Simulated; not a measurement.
Atomic calculation, with input and output: Bh

- system: the neutral bohrium atom in the configuration [Rn] 5f14 6d5 7s2 (high spin).
- method: scalar-relativistic Kohn-Sham, r2SCAN, spin-polarised, spherical densities, finite nucleus (the in-house radial solver)

### Input
```
Z 107
configuration [Rn] 5f14 6d5 7s2 7p0 6f0 7d0
relativity scalar-relativistic
functional r2scan,r2scan
spin polarised
nucleus finite rms 5.9733 fm
c 137.035999084
```

Energies in input and log are in hartree, lengths in bohr (the nuclear radius in fm).

The run was one of a batch that the task file lists, launched with:
```bash
python <driver script> task.json out
```

### Log
```
1s      1   1.0000       -6248.72621029
2s      1   1.0000       -1245.56753325
2p      1   3.0000        -965.20977058
3s      1   1.0000        -329.95770418
3p      1   3.0000        -254.41775273
3d      1   5.0000        -203.82491032
4s      1   1.0000         -91.89455134
4p      1   3.0000         -67.34622917
4d      1   5.0000         -47.97985563
4f      1   7.0000         -29.33994077
5s      1   1.0000         -22.55788792
5p      1   3.0000         -14.57160860
5d      1   5.0000          -7.68101606
5f      1   7.0000          -1.34599189
6s      1   1.0000          -3.64475162
6p      1   3.0000          -1.67761467
6d      1   5.0000          -0.20962882
7s      1   1.0000          -0.31166217
7p      1   0.0000          -0.03981271
6f      1   0.0000           0.00027018
7d      1   0.0000           0.00018322
1s      2   1.0000       -6248.72673561
2s      2   1.0000       -1245.56132483
2p      2   3.0000        -965.20432983
3s      2   1.0000        -329.95728445
3p      2   3.0000        -254.41716361
3d      2   5.0000        -203.82170502
4s      2   1.0000         -91.89092556
4p      2   3.0000         -67.34380055
4d      2   5.0000         -47.97630064
4f      2   7.0000         -29.33622116
5s      2   1.0000         -22.54595779
5p      2   3.0000         -14.56233364
5d      2   5.0000          -7.67383867
5f      2   7.0000          -1.32612415
6s      2   1.0000          -3.60440478
6p      2   3.0000          -1.57868427
6d      2   0.0000          -0.07736329
7s      2   1.0000          -0.21371348
7p      2   0.0000          -0.00447045
6f      2   0.0000           0.00027131
7d      2   0.0000           0.00018457
Etot -41485.170892853734
Ekin 52915.61146350473
Encl -108782.47170672107
Eh 15006.847174206767
Exc -625.1578238441525
err 2.591094588348242e-06
it 12
```

### Slater integrals of the outer shells (hartree)

| integral | value |
| --- | --- |
| F0(6d,6d) | 0.4237 |
| F2(6d,6d) | 0.2194 |
| F4(6d,6d) | 0.1443 |
| F0(6d,7s) | 0.3585 |
| G2(6d,7s) | 0.1365 |
| F0(6d,5f) | 0.5418 |
| F2(6d,5f) | 0.1503 |
| F4(6d,5f) | 0.0734 |

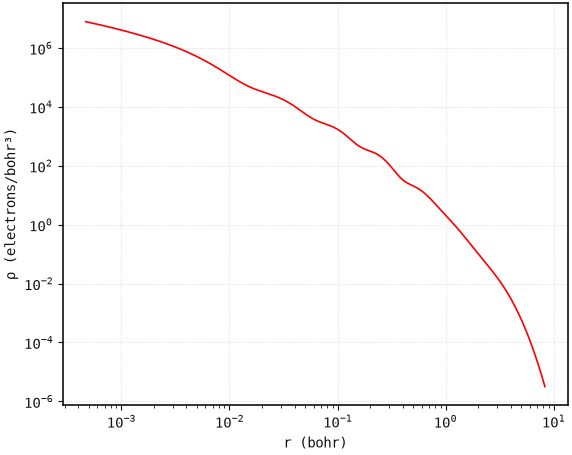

*The electron density ρ(r) on a logarithmic scale.*

The density falls from 7.9×10⁶ electrons/bohr³ at the inner end (r = 0.00047 bohr) to 0.001 at r = 4.69 bohr, a common measure of the size of an atom or ion. The steps in the slope mark the shells; the radial density has its minima at 0.013, 0.059, 0.17 and 0.45 bohr.

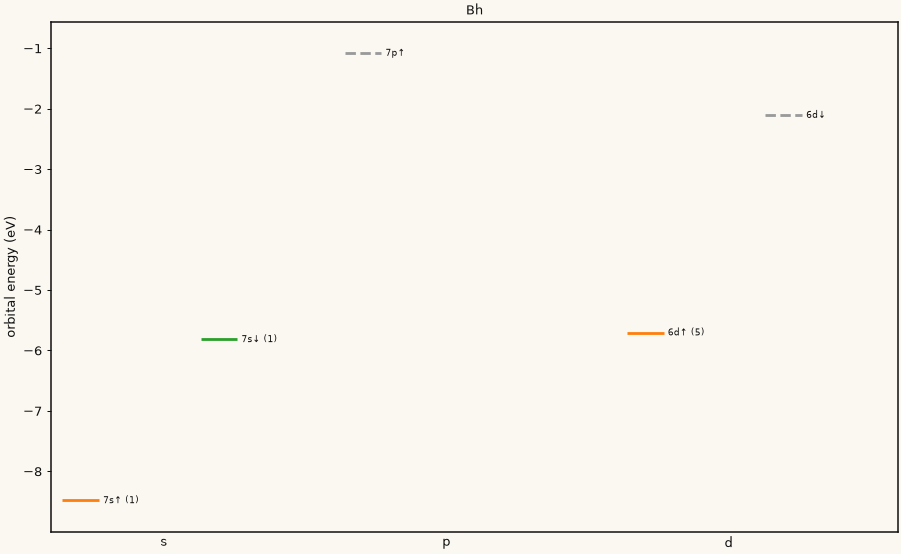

*The outer levels are drawn by angular momentum (occupations in brackets, up spins at the left of each column and down spins at the right, empty levels dashed).*

The highest occupied level is 6d up at −5.70 eV. From the top down the occupied levels run 6d up (−5.70 eV), 7s down (−5.82 eV), 7s up (−8.48 eV). The lowest empty level drawn is 6d down at −2.11 eV. The largest exchange splitting (down less up) among the shells drawn in both spins is that of 6d, 3.60 eV.

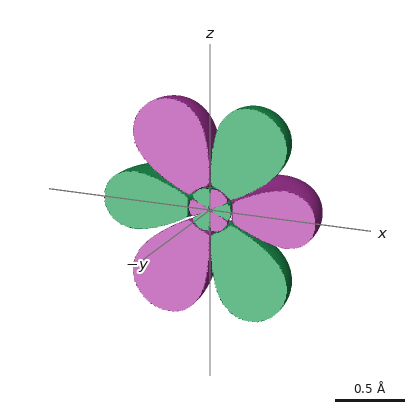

*The 5f(xz²) orbital of down spin. The radial function comes from the spherical calculation and is multiplied by a real spherical harmonic; the overall sign is chosen so that the largest lobe of P(r) is positive; at the scalar-relativistic level it is the large component. The surface of constant |ψ| that holds about 95 % of the electron is drawn, green where ψ is positive and pink where it is negative, with the half in front of the xz plane cut away and the cut face painted.*

It has the nodal plane yz and two cones about z and 1 radial node, at r = 0.326 bohr. The outermost maximum of P² lies at 0.684 bohr, ⟨r⟩ = 0.825 bohr, 90 % of the charge lies within 1.27 bohr, and the eigenvalue is −36.1 eV, with 7 electrons in the shell for this spin.

### Key numbers

| quantity | value |
| --- | --- |
| outcome | converged |
| total energy | −41485.1709 hartree |
| kinetic energy | 52915.6115 hartree |
| electron–nucleus energy | −108782.4717 hartree |
| Hartree energy | 15006.8472 hartree |
| exchange–correlation energy | −625.157824 hartree |
| radius at density 0.001 e/bohr³ | 4.69 bohr |
| SCF iterations | 12 |
| hardware | 1 thread of Arm Neoverse V2, 23 GiB of memory available, shared host |

The run behind this took 0.35 s (wall time) on one thread of Arm Neoverse V2. The machine was shared with other jobs, which can slow a run.
